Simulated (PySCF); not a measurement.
# CH₄FSi: single-point calculation

- system: CH₄FSi, multiplicity 2
- method: SVWN5/6-311+G**, UKS (PySCF 2.14.0)

The geometry comes from this level: PBE0-D4/def2-TZVP.

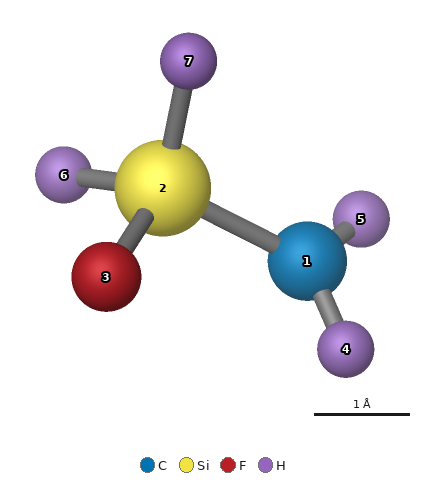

Fig. 1: The structure (ball-and-stick view, seen at a tilt; atoms are numbered from 1 in the order of the input). Bond lengths as drawn: C–H 1.09 Å, C–Si 1.83 Å, F–Si 1.60 Å and H–Si 1.49 Å.

### The input (calc.py)
```python
# [CH2][SiH2]F
from pyscf import gto, dft

mol = gto.M(
    atom='geometry.xyz',
    spin=1,
    charge=0,
    max_memory=1860,
    verbose=4,
    basis='6-311+g**',
)

mf = dft.UKS(mol)
mf.xc = 'svwn'
mf.grids.level = 5
mf.conv_tol = 1e-10
mf.kernel()
if not mf.converged:
    mf = mf.newton().run(mf.mo_coeff, mf.mo_occ)

e_tot = mf.e_tot
print('Final energy', e_tot)
```

### File geometry.xyz
```
7

C     -0.871900     0.281100    -0.615800
Si     0.588600    -0.157300     0.392500
F      0.652600    -1.749500     0.550500
H     -1.536000    -0.466000    -1.038500
H     -1.136000     1.310700    -0.837900
H      0.509900     0.430600     1.755300
H      1.854000     0.282500    -0.251700
```

Run as:
```bash
OMP_NUM_THREADS=1 python calc.py
```

### Log
```
PySCF version 2.14.0

[INPUT] num. atoms = 7
[INPUT] num. electrons = 33
[INPUT] charge = 0
[INPUT] spin (= nelec alpha-beta = 2S) = 1
[INPUT] symmetry False subgroup None
[INPUT] Mole.unit = angstrom
[INPUT] Symbol           X                Y                Z      unit          X                Y                Z       unit  Magmom
[INPUT]  1 C     -0.871900000000   0.281100000000  -0.615800000000 AA   -1.647652208008   0.531202013615  -1.163693347507 Bohr   0.0
[INPUT]  2 Si     0.588600000000  -0.157300000000   0.392500000000 AA    1.112292796919  -0.297253919394   0.741717503892 Bohr   0.0
[INPUT]  3 F      0.652600000000  -1.749500000000   0.550500000000 AA    1.233235268891  -3.306075854927   1.040294231573 Bohr   0.0
[INPUT]  4 H     -1.536000000000  -0.466000000000  -1.038500000000 AA   -2.902619327332  -0.880612374047  -1.962480580361 Bohr   0.0
[INPUT]  5 H     -1.136000000000   1.310700000000  -0.837900000000 AA   -2.146728877506   2.476864031467  -1.583401519773 Bohr   0.0
[INPUT]  6 H      0.509900000000   0.430600000000   1.755300000000 AA    0.963571350916   0.813716069238   3.317036266449 Bohr   0.0
[INPUT]  7 H      1.854000000000   0.282500000000  -0.251700000000 AA    3.503552234944   0.533847630190  -0.475644065553 Bohr   0.0

nuclear repulsion = 107.849747937796
number of shells = 50
number of NR pGTOs = 151
number of NR cGTOs = 98
basis = 6-311+g**
ecp = {}

******** <class 'pyscf.dft.uks.UKS'> ********
method = UKS
initial guess = minao
damping factor = 0
level_shift factor = 0
DIIS = <class 'pyscf.scf.diis.CDIIS'>
diis_start_cycle = 1
diis_space = 8
diis_damp = 0
SCF conv_tol = 1e-10
SCF conv_tol_grad = None
SCF max_cycles = 50
direct_scf = True
direct_scf_tol = 1e-13
number electrons alpha = 17  beta = 16
XC library pyscf.dft.libxc version 7.0.0
    S. Lehtola, C. Steigemann, M. J.T. Oliveira, and M. A.L. Marques.,  SoftwareX 7, 1–5 (2018)
XC functionals = svwn
    P. A. M. Dirac.,  Math. Proc. Cambridge Philos. Soc. 26, 376 (1930)
    F. Bloch.,  Z. Phys. 57, 545 (1929)
    S. H. Vosko, L. Wilk, and M. Nusair.,  Can. J. Phys. 58, 1200 (1980)
radial grids:
    Treutler-Ahlrichs [JCP 102, 346 (1995); DOI:10.1063/1.469408] (M4) radial grids

becke partition: Becke, JCP 88, 2547 (1988); DOI:10.1063/1.454033
pruning grids: <function nwchem_prune>
grids dens level: 5
symmetrized grids: False
atomic radii adjust function: <function treutler_atomic_radii_adjust>
small_rho_cutoff = 0
Set gradient conv threshold to 1e-05
tot grids = 224568
init E= -427.673058355943
  alpha nocc = 17  HOMO = -0.235367331516485  LUMO = -0.0607013959586132
  beta  nocc = 16  HOMO = -0.347831042536967  LUMO = -0.235367331516485

WARN: HOMO -0.235367331516485 >= LUMO -0.235367331516485

cycle= 1 E= -427.633831270323  delta_E= 0.0392  |g|= 0.44  |ddm|=  1.4
  alpha nocc = 17  HOMO = -0.15538347955001  LUMO = -0.0214321708724093
  beta  nocc = 16  HOMO = -0.21549089765544  LUMO = -0.109435382595379
  HOMO = -0.15538347955  LUMO = -0.109435382595  gap/eV = 1.25031
cycle= 2 E= -427.415571919662  delta_E= 0.218  |g|= 0.928  |ddm|= 0.788
  alpha nocc = 17  HOMO = -0.201030999936719  LUMO = -0.0338827582736014
  beta  nocc = 16  HOMO = -0.297822751109662  LUMO = -0.150813801731516
  HOMO = -0.201030999937  LUMO = -0.150813801732  gap/eV = 1.36648
cycle= 3 E= -427.695322616324  delta_E= -0.28  |g|=  0.1  |ddm|= 0.576
  alpha nocc = 17  HOMO = -0.223909974073308  LUMO = -0.0365168354963054
  beta  nocc = 16  HOMO = -0.302793842737926  LUMO = -0.171052836433162
  HOMO = -0.223909974073  LUMO = -0.171052836433  gap/eV = 1.43832
cycle= 4 E= -427.698066508349  delta_E= -0.00274  |g|= 0.0507  |ddm|= 0.0954
  alpha nocc = 17  HOMO = -0.214890005382642  LUMO = -0.0369998374528095
  beta  nocc = 16  HOMO = -0.305785920276734  LUMO = -0.16091682157726
  HOMO = -0.214890005383  LUMO = -0.160916821577  gap/eV = 1.46869
cycle= 5 E= -427.699329287066  delta_E= -0.00126  |g|= 0.00843  |ddm|= 0.0461
  alpha nocc = 17  HOMO = -0.216337001609844  LUMO = -0.0365876838979378
  beta  nocc = 16  HOMO = -0.30452048262544  LUMO = -0.161730822136136
  HOMO = -0.21633700161  LUMO = -0.161730822136  gap/eV = 1.48591
cycle= 6 E= -427.699372080124  delta_E= -4.28e-05  |g|= 0.00133  |ddm|= 0.0116
  alpha nocc = 17  HOMO = -0.21616328344777  LUMO = -0.0365658200119817
  beta  nocc = 16  HOMO = -0.304573208824643  LUMO = -0.16135122551664
  HOMO = -0.216163283448  LUMO = -0.161351225517  gap/eV = 1.49151
cycle= 7 E= -427.699373155155  delta_E= -1.08e-06  |g|= 0.000369  |ddm|= 0.0019
  alpha nocc = 17  HOMO = -0.216212119066341  LUMO = -0.0366147130658433
  beta  nocc = 16  HOMO = -0.304631105792162  LUMO = -0.161347512841516
  HOMO = -0.216212119066  LUMO = -0.161347512842  gap/eV = 1.49294
cycle= 8 E= -427.699373248127  delta_E= -9.3e-08  |g|= 0.000144  |ddm|= 0.000587
  alpha nocc = 17  HOMO = -0.216219706237268  LUMO = -0.0365945116906588
  beta  nocc = 16  HOMO = -0.304599014645569  LUMO = -0.16134768653086
  HOMO = -0.216219706237  LUMO = -0.161347686531  gap/eV = 1.49314
cycle= 9 E= -427.69937325919  delta_E= -1.11e-08  |g|= 4.13e-05  |ddm|= 0.000211
  alpha nocc = 17  HOMO = -0.216222062474998  LUMO = -0.0365992686852799
  beta  nocc = 16  HOMO = -0.304605523926659  LUMO = -0.161349959670119
  HOMO = -0.216222062475  LUMO = -0.16134995967  gap/eV = 1.49315
cycle= 10 E= -427.699373260059  delta_E= -8.69e-10  |g|= 6.4e-06  |ddm|= 4.83e-05
  alpha nocc = 17  HOMO = -0.216220235174362  LUMO = -0.0365980404488429
  beta  nocc = 16  HOMO = -0.304604395431092  LUMO = -0.161348343679137
  HOMO = -0.216220235174  LUMO = -0.161348343679  gap/eV = 1.49314
cycle= 11 E= -427.699373260081  delta_E= -2.21e-11  |g|= 2.8e-06  |ddm|= 1.05e-05
  alpha nocc = 17  HOMO = -0.216221217494351  LUMO = -0.0365986649691345
  beta  nocc = 16  HOMO = -0.30460494994644  LUMO = -0.161349320199051
  HOMO = -0.216221217494  LUMO = -0.161349320199  gap/eV = 1.49314
```

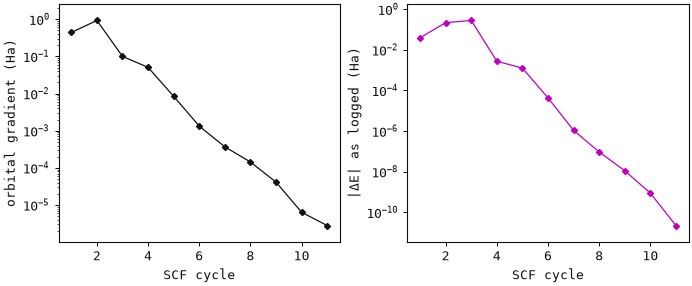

Fig. 2: Convergence of the self-consistent field: orbital gradient and size of the energy change against the SCF cycle. The residual comes down, with one marked jump up, by a factor of about 2, at step 2.

```
Extra cycle  E= -427.699373260072  delta_E= 8.64e-12  |g|= 4.64e-06  |ddm|= 6.13e-06
converged SCF energy = -427.699373260072  <S^2> = 0.75218681  2S+1 = 2.0021856
Final energy -427.69937326007243
```

### Summary

| quantity | value |
| --- | --- |
| outcome | converged |
| total energy | −427.699373 hartree |
| basis functions | 98 |
| ⟨S²⟩ | 0.752 |
| dipole moment | 1.82 D |
| hardware | 1 thread of Arm Neoverse V2, 112 GiB of memory available, shared host |
| wall time | 19 s |
| peak memory | 0.33 GiB |

### Notes

Further notes kept with the run: the logged alpha LUMO, the gap or both are in doubt.
